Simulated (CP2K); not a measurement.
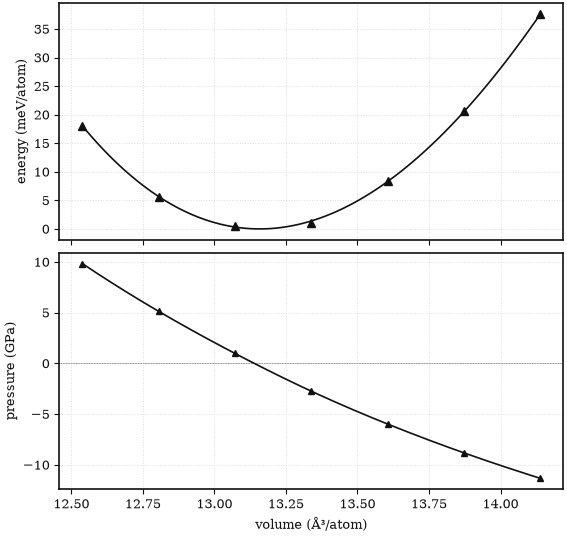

How it was computed, with CP2K 2026.2: DFT in Gaussian orbitals with a plane-wave density, no spin polarisation; energies at scaled volumes of the given cell, shape and fractions fixed, counted from the fit's minimum, third-order Birch-Murnaghan fit. Level: PBEsol.

| setting | value |
| --- | --- |
| k mesh | 9×9×9 |
| occupations | Fermi–Dirac |
| smearing width | 0.1 eV |
| potentials | GTH PBE with UZH TZVP basis |
| density cutoff | 6803 eV |
| program settings | ngrids 4, basis sets Pd TZVP-MOLOPT-PBE-GTH-q18, basis sets Cu TZVP-MOLOPT-PBE-GTH-q11, cutoff ry 500 Ry, rel cutoff ry 60 Ry |

Cell as given: a = 2.988 Å, b = 2.988 Å, c = 2.988 Å, α = 90.00°, β = 90.00°, γ = 90.00°; 2 atoms.

Energy and pressure against volume for CuPd, space group Pm-3m (No. 221).

A third-order Birch–Murnaghan fit gives V0 = 13.16 Å³/atom, B0 = 184 GPa and B′ = 3.6. The energy is 17.99 meV/atom at volume 12.54 Å³/atom and 37.55 meV/atom at 14.14 Å³/atom; the lowest computed point is at volume 13.07 Å³/atom (0.60 meV/atom), and no other minimum shows. The pressure falls from 9.84 GPa at volume 12.54 Å³/atom to −11.33 GPa at 14.14 Å³/atom, and changes sign near 13.14 Å³/atom.

Timing: the PBEsol equation of state behind this (2 atoms in its input) took 23 min of wall time on one thread of Arm Neoverse N1. The host was shared with other jobs, which can slow a run.
